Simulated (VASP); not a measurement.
# Lattice vibrations of Cs2AgBiBr6, part 4 of 4

Wanted: whether Cs2AgBiBr6 is dynamically stable, and its vibrational spectrum. The start is a cell from a database of measured crystal structures.

VASP 6.6.1; PBEsol; plane waves and PAW (Bi, Cs_sv, Ag, Br).

So far. Step 2 (Relax the host): The run ended after 8 ionic steps, 0.037 eV below its first step, once forces and stress met EDIFFG = -0.03. Step 3 (Tight relaxation): The run ended after 5 ionic steps, 0.000 eV below its first step, once forces and stress met EDIFFG = -0.002.

## (5) Force constants in the supercell

System of this step: Cs2AgBiBr6. Symmetry: Fm-3m, No. 225, cubic system. The conventional cell has a = 11.177 Å, b = 11.177 Å, c = 11.177 Å, α = 90.00°, β = 90.00°, γ = 90.00°. Nearest to Bi lie 6 Br at 2.84 Å. Nearest to Cs lie 12 Br at 3.95 Å. Nearest to Ag lie 6 Br at 2.75 Å. Nearest to Br lie 1 Ag at 2.75 Å and 1 Bi at 2.84 Å and 4 Cs at 3.95 Å. Farther neighbours and most contacts between anions are not listed.

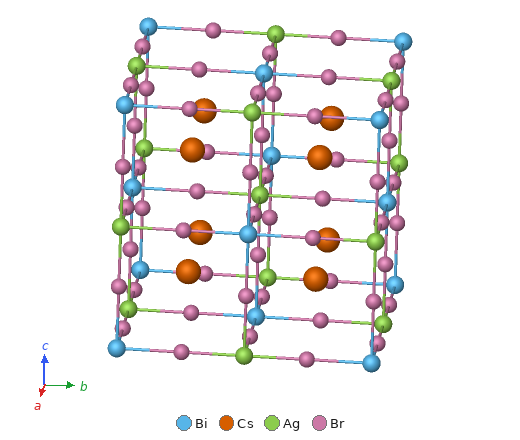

The cell of this step (bismuth blue, caesium orange, silver green, bromine pink). Some periodic images of atoms are drawn too.

Each independent atom is moved by 0.015 Å both ways; the forces give the force constants out to half the supercell.

The input, INCAR:

```
SYSTEM = Cs2AgBiBr6
PREC = Accurate
ENCUT = 350
EDIFF = 1E-07
NELM = 120
ISMEAR = 0
SIGMA = 0.05
LREAL = Auto
ALGO = Fast
GGA = PS
NBANDS = 180
LASPH = .TRUE.
LWAVE = .FALSE.
LCHARG = .FALSE.
KPAR = 4
IBRION = 6
NSW = 1
NFREE = 2
POTIM = 0.015
ISIF = 0
ADDGRID = .TRUE.
```

The input, POSCAR:

```
Cs2AgBiBr6
1.0
   11.1768807366      0.0000000000      0.0000000000
    0.0000000000     11.1768807366      0.0000000000
    0.0000000000      0.0000000000     11.1768807366
Bi Cs Ag Br
4 8 4 24
Direct
    0.0000000000      0.0000000000      0.0000000000
    0.5000000000      0.5000000000      0.0000000000
    0.5000000000      0.0000000000      0.5000000000
    0.0000000000      0.5000000000      0.5000000000
    0.7500000000      0.7500000000      0.7500000000
    0.2500000000      0.2500000000      0.7500000000
    0.2500000000      0.7500000000      0.2500000000
    0.7500000000      0.2500000000      0.2500000000
    0.2500000000      0.2500000000      0.2500000000
    0.7500000000      0.7500000000      0.2500000000
    0.7500000000      0.2500000000      0.7500000000
    0.2500000000      0.7500000000      0.7500000000
    0.5000000000      0.5000000000      0.5000000000
    0.0000000000      0.0000000000      0.5000000000
    0.0000000000      0.5000000000      0.0000000000
    0.5000000000      0.0000000000      0.0000000000
    0.5000000000      0.5000000000      0.7459851173
    0.0000000000      0.0000000000      0.7459851173
    0.0000000000      0.5000000000      0.2459851173
    0.5000000000      0.0000000000      0.2459851173
    0.5000000000      0.5000000000      0.2540148827
    0.0000000000      0.0000000000      0.2540148827
    0.0000000000      0.5000000000      0.7540148827
    0.5000000000      0.0000000000      0.7540148827
    0.2540148827      0.5000000000      0.5000000000
    0.7540148827      0.0000000000      0.5000000000
    0.7540148827      0.5000000000      0.0000000000
    0.2540148827      0.0000000000      0.0000000000
    0.5000000000      0.7459851173      0.5000000000
    0.0000000000      0.2459851173      0.5000000000
    0.0000000000      0.7459851173      0.0000000000
    0.5000000000      0.2459851173      0.0000000000
    0.7459851173      0.5000000000      0.5000000000
    0.2459851173      0.0000000000      0.5000000000
    0.2459851173      0.5000000000      0.0000000000
    0.7459851173      0.0000000000      0.0000000000
    0.5000000000      0.2540148827      0.5000000000
    0.0000000000      0.7540148827      0.5000000000
    0.0000000000      0.2540148827      0.0000000000
    0.5000000000      0.7540148827      0.0000000000
```

The input, KPOINTS:

```
Automatic mesh
0
Gamma
2 2 2
0 0 0
```

Potentials, in the order of the species: Bi, Cs_sv, Ag and Br (PBE family, release 64).

Launch:

```console
mpirun -np 4 vasp_std
```

What it wrote:

```text
[banner, memory and clock lines left out]
running    4 mpi-ranks, on    1 nodes
 distrk:  each k-point on    1 cores,    4 groups
 distr:  one band on    1 cores,    1 groups

 POSCAR found type information on POSCAR BiCsAgBr
 POSCAR found :  4 types and      40 ions
 [... a notice as in an earlier step ...]

 LDA part: xc-table for (Slater+PW92), standard interpolation
 POSCAR, INCAR and KPOINTS ok, starting setup
 FFT: planning ... GRIDC
 FFT: planning ... GRID_SOFT
 FFT: planning ... GRID
 WAVECAR not read
 entering main loop
       N       E                     dE             d eps       ncg     rms          rms(c)
DAV:   1     0.186271200696E+04    0.18627E+04   -0.10086E+05  1440   0.104E+03
DAV:   2     0.566237896908E+02   -0.18061E+04   -0.17628E+04  1800   0.225E+02
DAV:   3    -0.128476696162E+03   -0.18510E+03   -0.18393E+03  1656   0.804E+01
DAV:   4    -0.132333635598E+03   -0.38569E+01   -0.38423E+01  1696   0.128E+01
DAV:   5    -0.132418251781E+03   -0.84616E-01   -0.84540E-01  1708   0.172E+00    0.193E+01
RMM:   6    -0.127655774184E+03    0.47625E+01   -0.10161E+01  1440   0.499E+00    0.128E+01
RMM:   7    -0.127359423909E+03    0.29635E+00   -0.56336E+00  1440   0.301E+00    0.426E+00
RMM:   8    -0.127344865921E+03    0.14558E-01   -0.43728E-01  1445   0.120E+00    0.202E+00
RMM:   9    -0.127343453569E+03    0.14124E-02   -0.17817E-01  1440   0.818E-01    0.540E-01
RMM:  10    -0.127341974003E+03    0.14796E-02   -0.31685E-02  1456   0.314E-01    0.287E-01
RMM:  11    -0.127342232485E+03   -0.25848E-03   -0.58743E-03  1495   0.127E-01    0.122E-01
RMM:  12    -0.127342131172E+03    0.10131E-03   -0.13003E-03  1459   0.578E-02    0.261E-02
RMM:  13    -0.127342143649E+03   -0.12478E-04   -0.25316E-04  1484   0.261E-02    0.127E-02
RMM:  14    -0.127342146812E+03   -0.31626E-05   -0.62820E-05  1562   0.112E-02    0.319E-03
RMM:  15    -0.127342147374E+03   -0.56166E-06   -0.82641E-06  1531   0.446E-03    0.312E-03
RMM:  16    -0.127342147573E+03   -0.19951E-06   -0.19688E-06  1276   0.210E-03    0.732E-04
RMM:  17    -0.127342147555E+03    0.17859E-07   -0.43213E-07  1005   0.102E-03
   1 F= -.12734215E+03 E0= -.12734215E+03  d E =-.205398E-15
 Found     5 degrees of freedom:
 Finite differences POTIM= 0.01500 DOF=   5
 bond charge predicted
       N       E                     dE             d eps       ncg     rms          rms(c)
DAV:   1    -0.127341463370E+03    0.68420E-03   -0.46129E-02  2256   0.286E-01    0.949E-02
RMM:   2    -0.127341356000E+03    0.10737E-03   -0.23840E-03  2133   0.527E-02    0.640E-02
RMM:   3    -0.127341323464E+03    0.32536E-04   -0.54518E-04  2149   0.247E-02    0.462E-02
RMM:   4    -0.127341312270E+03    0.11194E-04   -0.11448E-04  2168   0.133E-02    0.491E-03
RMM:   5    -0.127341315159E+03   -0.28886E-05   -0.34210E-05  2289   0.604E-03    0.461E-03
RMM:   6    -0.127341315494E+03   -0.33552E-06   -0.28907E-06  1990   0.255E-03    0.140E-03
RMM:   7    -0.127341315625E+03   -0.13033E-06   -0.82412E-07  1752   0.133E-03    0.559E-04
RMM:   8    -0.127341315644E+03   -0.18910E-07   -0.20077E-07  1289   0.585E-04
   2 F= -.12734132E+03 E0= -.12734132E+03  d E =-.151447E-17
[... from here on, the cycles between the ionic steps are left out ...]
   3 F= -.12734132E+03 E0= -.12734132E+03  d E =-.409932E-17
   4 F= -.12734208E+03 E0= -.12734208E+03  d E =-.201041E-16
   5 F= -.12734208E+03 E0= -.12734208E+03  d E =-.387341E-16
   6 F= -.12734183E+03 E0= -.12734183E+03  d E =-.524044E-16
   7 F= -.12734183E+03 E0= -.12734183E+03  d E =-.751017E-16
   8 F= -.12734209E+03 E0= -.12734209E+03  d E =-.826805E-16
   9 F= -.12734209E+03 E0= -.12734209E+03  d E =-.784097E-16
  10 F= -.12734163E+03 E0= -.12734163E+03  d E =-.990501E-16
 Finite differences progress:
  Degree of freedom:   5/  5
  Displacement:        1/  2
  Total:               9/ 10
 bond charge predicted
       N       E                     dE             d eps       ncg     rms          rms(c)
DAV:   1    -0.127337909963E+03    0.37160E-02   -0.10225E+00  2192   0.114E+00    0.401E-01
RMM:   2    -0.127341135581E+03   -0.32256E-02   -0.35955E-02  2146   0.218E-01    0.870E-02
RMM:   3    -0.127341361086E+03   -0.22550E-03   -0.36051E-03  2144   0.757E-02    0.668E-02
RMM:   4    -0.127341351614E+03    0.94720E-05   -0.76049E-04  2196   0.320E-02    0.238E-02
RMM:   5    -0.127341357456E+03   -0.58419E-05   -0.89988E-05  2177   0.128E-02    0.138E-02
RMM:   6    -0.127341358533E+03   -0.10765E-05   -0.18971E-05  2144   0.579E-03    0.316E-03
RMM:   7    -0.127341358841E+03   -0.30829E-06   -0.39728E-06  2116   0.253E-03    0.171E-03
RMM:   8    -0.127341358877E+03   -0.36383E-07   -0.65564E-07  1579   0.113E-03
  11 F= -.12734136E+03 E0= -.12734136E+03  d E =-.998305E-16
 Finite differences progress:
  Degree of freedom:   5/  5
  Displacement:        2/  2
  Total:              10/ 10
```

It took 61 min on 4 MPI ranks of Intel Xeon Platinum 8375C at 2.90GHz (Ice Lake), shared host; peak memory 8.1 GiB; 4 h of CPU time.

Parts of OUTCAR (step 5):

```text
   k-points           NKPTS =      4   k-points in BZ     NKDIM =      4   number of bands    NBANDS=    180

   ENCUT  =  350.0 eV  25.72 Ry    5.07 a.u.  17.05 17.05 17.05*2*pi/ulx,y,z

   NELECT =     304.0000    total number of electrons

 E-fermi :   1.6476

 k-point     1 :       0.0000    0.0000    0.0000
  band No.  band energies     occupation
    ...
    148       0.7277      2.00000
    149       0.7333      2.00000
    150       1.3611      2.00000
    151       1.3639      2.00000
    152       1.3646      2.00000
    153       3.4016      0.00000
    154       3.4084      0.00000
    155       3.4084      0.00000
    156       3.9184      0.00000
    157       3.9330      0.00000
    ...

 POSITION                                       TOTAL-FORCE (eV/Angst)
 -----------------------------------------------------------------------------------
      0.00000      0.00000      0.00000        -0.000000      0.000000     -0.000313
      5.58844      5.58844      0.00000        -0.000000      0.000000     -0.036569
      5.58844      0.00000      5.58844        -0.000000      0.000000     -0.001203
      0.00000      5.58844      5.58844        -0.000000      0.000000     -0.001203
      8.38266      8.38266      8.38266        -0.000684     -0.000684     -0.001242
      2.79422      2.79422      8.38266         0.000684      0.000684     -0.001242
      2.79422      8.38266      2.79422        -0.000525      0.000525      0.001038
      8.38266      2.79422      2.79422         0.000525     -0.000525      0.001038
      2.79422      2.79422      2.79422        -0.000525     -0.000525      0.001038
      8.38266      8.38266      2.79422         0.000525      0.000525      0.001038
      8.38266      2.79422      8.38266        -0.000684      0.000684     -0.001242
      2.79422      8.38266      8.38266         0.000684     -0.000684     -0.001242
      5.58844      5.58844      5.58844        -0.000000      0.000000     -0.016468
      0.00000      0.00000      5.58844        -0.000000      0.000000      0.000087
      0.00000      5.58844      0.00000        -0.000000      0.000000     -0.000029
      5.58844      0.00000      0.00000        -0.000000      0.000000     -0.000029
      5.58844      5.58844      8.32279        -0.000000      0.000000      0.096231
      0.00000      0.00000      8.33779        -0.000000      0.000000      0.009656
      0.00000      5.58844      2.74935        -0.000000      0.000000      0.007704
      5.58844      0.00000      2.74935        -0.000000      0.000000      0.007704
      5.58844      5.58844      2.83909        -0.000000      0.000000     -0.025422
      0.00000      0.00000      2.83909        -0.000000      0.000000     -0.009435
      0.00000      5.58844      8.42753        -0.000000      0.000000     -0.007848
      5.58844      0.00000      8.42753        -0.000000      0.000000     -0.007848
[...]
-----------------------------------------------------------------------------------
    total drift:                                0.000004      0.000000     -0.000527

  FREE ENERGIE OF THE ION-ELECTRON SYSTEM (eV)
  ---------------------------------------------------
  free  energy   TOTEN  =      -127.3413588775 eV

  energy  without entropy=     -127.3413588775  energy(sigma->0) =     -127.34135888

 Eigenvectors and eigenvalues of the dynamical matrix
 ----------------------------------------------------

   1 f  =    5.321699 THz    33.437220 2PiTHz  177.512767 cm-1    22.008768 meV
             X         Y         Z           dx          dy          dz
      0.000000  0.000000  0.000000    -0.000000   -0.000000   -0.000000
      5.588440  5.588440  0.000000    -0.000000   -0.000000   -0.000000
      5.588440  0.000000  5.588440    -0.000000    0.000000    0.000000
      0.000000  5.588440  5.588440     0.000000    0.000000    0.000000
      8.382661  8.382661  8.382661     0.000000   -0.000000   -0.000000
[...]
X         Y         Z           dx          dy          dz
      0.000000  0.000000  0.000000     0.000000   -0.000000    0.000000
      5.588440  5.588440  0.000000    -0.000000   -0.000000   -0.000000
      5.588440  0.000000  5.588440    -0.000000   -0.000000   -0.000000
      0.000000  5.588440  5.588440     0.000000    0.000000   -0.000000
      8.382661  8.382661  8.382661    -0.001720    0.005871    0.006191
      2.794220  2.794220  8.382661     0.001720   -0.005871    0.006191
      2.794220  8.382661  2.794220     0.001720    0.005871   -0.006191
      8.382661  2.794220  2.794220    -0.001720   -0.005871   -0.006191
      2.794220  2.794220  2.794220     0.001720   -0.005871   -0.006191
      8.382661  8.382661  2.794220    -0.001720    0.005871   -0.006191
      8.382661  2.794220  8.382661    -0.001720   -0.005871    0.006191
      2.794220  8.382661  8.382661     0.001720    0.005871    0.006191
      5.588440  5.588440  5.588440    -0.000000    0.000000    0.000000
      0.000000  0.000000  5.588440     0.000000    0.000000    0.000000
      0.000000  5.588440  0.000000    -0.000000   -0.000000   -0.000000
      5.588440  0.000000  0.000000    -0.000000   -0.000000   -0.000000
      5.588440  5.588440  8.337787    -0.000000   -0.000000   -0.198960
      0.000000  0.000000  8.337787     0.000000    0.000000    0.024621
      0.000000  5.588440  2.749346    -0.000000   -0.000000   -0.117296
      5.588440  0.000000  2.749346     0.000000    0.000000    0.291635
      5.588440  5.588440  2.839094     0.000000   -0.000000    0.198960
      0.000000  0.000000  2.839094    -0.000000    0.000000   -0.024621
      0.000000  5.588440  8.427534     0.000000   -0.000000    0.117296
      5.588440  0.000000  8.427534     0.000000   -0.000000   -0.291635
[...]
0.000000  2.839094  0.000000    -0.000000   -0.037728   -0.000000
      5.588440  8.427534  0.000000     0.000000   -0.295743    0.000000

   3 f  =    5.112323 THz    32.121674 2PiTHz  170.528748 cm-1    21.142861 meV
             X         Y         Z           dx          dy          dz
      0.000000  0.000000  0.000000    -0.000000   -0.000000    0.000000
      5.588440  5.588440  0.000000    -0.000000    0.000000   -0.000000
      5.588440  0.000000  5.588440    -0.000000    0.000000   -0.000000
      0.000000  5.588440  5.588440    -0.000000    0.000000    0.000000
      8.382661  8.382661  8.382661    -0.003152    0.005431   -0.006027
      2.794220  2.794220  8.382661     0.003152   -0.005431   -0.006027
      2.794220  8.382661  2.794220     0.003152    0.005431    0.006027
      8.382661  2.794220  2.794220    -0.003152   -0.005431    0.006027
      2.794220  2.794220  2.794220     0.003152   -0.005431    0.006027
      8.382661  8.382661  2.794220    -0.003152    0.005431    0.006027
      8.382661  2.794220  8.382661    -0.003152   -0.005431   -0.006027
      2.794220  8.382661  8.382661     0.003152    0.005431   -0.006027
      5.588440  5.588440  5.588440     0.000000   -0.000000   -0.000000
      0.000000  0.000000  5.588440    -0.000000   -0.000000   -0.000000
      0.000000  5.588440  0.000000    -0.000000   -0.000000   -0.000000
      5.588440  0.000000  0.000000     0.000000   -0.000000    0.000000
      5.588440  5.588440  8.337787    -0.000000    0.000000    0.023466
      0.000000  0.000000  8.337787    -0.000000   -0.000000    0.146259
      0.000000  5.588440  2.749346    -0.000000   -0.000000   -0.316030
      5.588440  0.000000  2.749346     0.000000    0.000000    0.146305
      5.588440  5.588440  2.839094     0.000000    0.000000   -0.023466
      0.000000  0.000000  2.839094    -0.000000   -0.000000   -0.146259
      0.000000  5.588440  8.427534     0.000000   -0.000000    0.316030
      5.588440  0.000000  8.427534     0.000000    0.000000   -0.146305
[...]
0.000000  2.839094  0.000000     0.012792   -0.000000    0.005375
      5.588440  8.427534  0.000000     0.012792   -0.000000    0.005375

 ELASTIC MODULI CONTR FROM IONIC RELAXATION (kBar)
 Direction    XX          YY          ZZ          XY          YZ          ZX
 --------------------------------------------------------------------------------
 XX           0.0000      0.0000      0.0000      0.0000      0.0000      0.0000
 YY           0.0000      0.0000      0.0000      0.0000      0.0000      0.0000
 ZZ           0.0000      0.0000      0.0000      0.0000      0.0000      0.0000
 XY           0.0000      0.0000      0.0000      0.0000      0.0000      0.0000
 YZ           0.0000      0.0000      0.0000      0.0000      0.0000      0.0000
 ZX           0.0000      0.0000      0.0000      0.0000      0.0000      0.0000
 --------------------------------------------------------------------------------

[... 1 part as in an earlier step ...]

[... 13 further parts left out ...]
```

The last energy, forces, stress and levels in OUTCAR belong to the last displaced cell, not to the cell of POSCAR.

Numbers from this step:

* electrons: 304
* lowest frequency: -14.43 cm⁻¹
* highest frequency: 185.9 cm⁻¹
* dynamically stable: no

With the long-range dipole term. Phonon branches along the path, in cm⁻¹:

```csv
point,branch 1,branch 2,branch 3,branch 4,branch 27,branch 28,branch 29,branch 30
Γ,-14,-14,-14,0,149,149,178,180
X,-12,26,26,27,148,148,157,171
W,19,19,27,28,147,147,159,175
K,9,26,26,27,147,149,159,176
Γ,-14,-14,-14,0,149,149,178,180
L,17,17,21,28,150,150,160,186
U,9,26,26,27,147,149,159,176
W,19,19,27,28,147,147,159,175
L,17,17,21,28,150,150,160,186
K,9,26,26,27,147,149,159,176
jump to U,9,26,26,27,147,149,159,176
X,-12,26,26,27,148,148,157,171
```

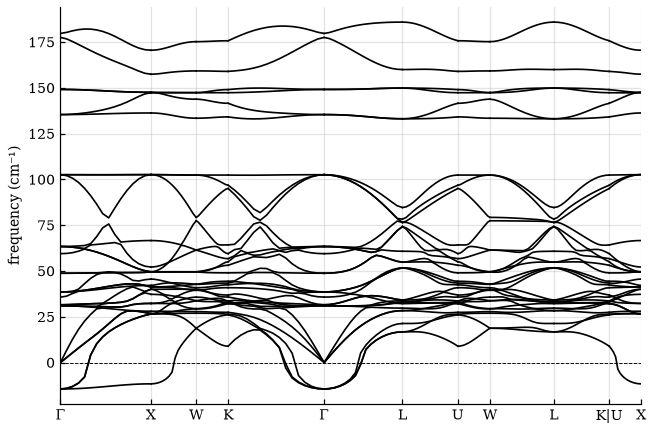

Phonon branches along the path.

The phonon density of states has structure finer than the step of the table below, so its rows give means over 10 cm⁻¹, whole bins alone (the curve runs from -40.9 to 213 cm⁻¹). Peaks (cm⁻¹: height): 32.5: 0.732, 100.6: 0.182, 135.3: 0.218, 148.6: 0.292.

Phonon density of states against frequency; means over each step:

```csv
frequency (cm⁻¹),phonon density of states (states/cm⁻¹/cell)
-30,0
-20,0.00257
-10,0.0304
0,0.0174
10,0.0724
20,0.210
30,0.594
40,0.437
50,0.325
60,0.291
70,0.103
80,0.0714
90,0.0905
100,0.144
110,0.0118
120,9.0e-5
130,0.0847
140,0.130
150,0.184
160,0.0786
170,0.0350
180,0.0731
190,0.0136
200,1.7e-6
```

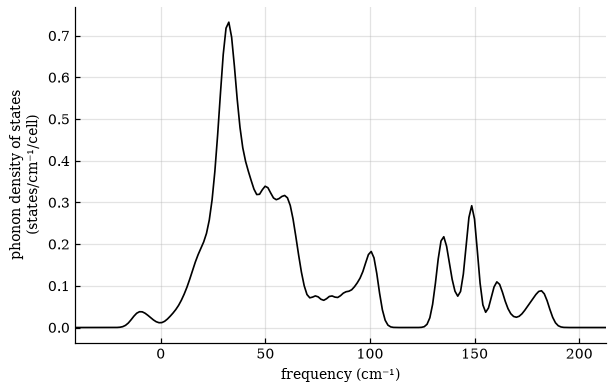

Phonon density of states against frequency.

## (6) Outcome

```json
{"highest frequency": "186 cm⁻¹", "lowest frequency": "-14.4 cm⁻¹"}
```

**Reading.** The spectrum reaches 186 cm⁻¹, and its lowest point lies at -14 cm⁻¹. Imaginary modes (printed as negative) make the structure unstable in the harmonic picture at these settings. Where their wave vectors fit the supercell they are computed directly; elsewhere they may come from the interpolation. Frequencies between the wave vectors that fit the supercell are interpolated.

[Lines on the potential files, build, host, timing and source positions are cut from VASP's logs without a mark.]

[Logs are printed without paths, hosts, clocks, repeated set-up lines and the standing remarks that a program may print on its own settings, such as how far it seeks lower states.]

[Hosts, paths, dates, database ids (printed as entryN), source tags and the programs' standing remarks are cut or masked in the printed files.]

[Runs that stopped without an error message from VASP are left out.]
